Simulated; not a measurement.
# Relaxation around Sr on the Sc site in Sr₂ScSbO₆

Sr on the Sc site in Sr₂ScSbO₆, a crystal with space group P2₁/c: charge state −1, in a supercell of 40 atoms. The atoms were relaxed with PBEsol.

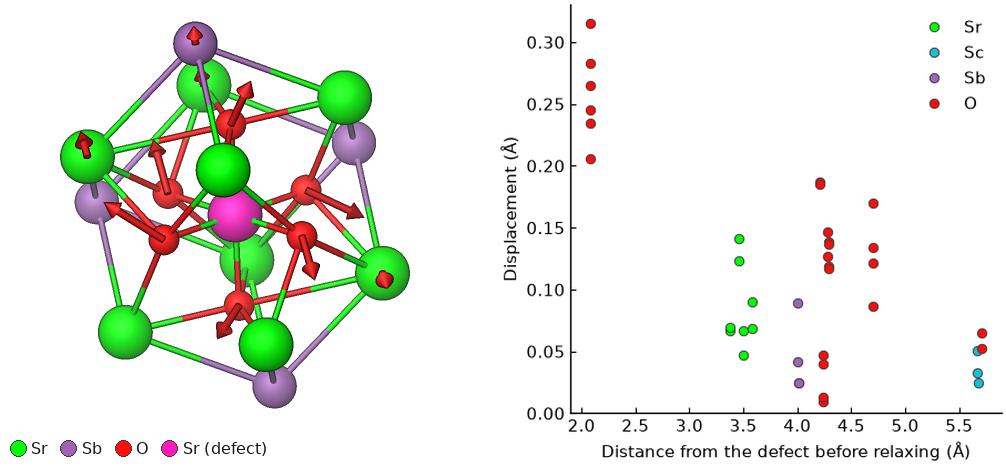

Left: the surroundings of the defect before relaxing, with arrows 5 times as long as the displacements. Right: how far each other atom moves.

The nearest neighbours of the Sr atom are six O. Their distance from it grows from 2.08 to 2.27 Å on average. The largest displacement of another atom is 0.32 Å; beyond 4.0 Å, half the shortest distance between a defect and its periodic image, no atom moves by more than 0.19 Å.

Run time: 8.2 s on 8 threads of AMD EPYC 7B13 (Zen 3), shared host (relaxation of atoms, PBEsol, Sr9Sc3Sb4O24, 40 atoms, charge -1, k-mesh 1×1×1, cutoff 420 eV).
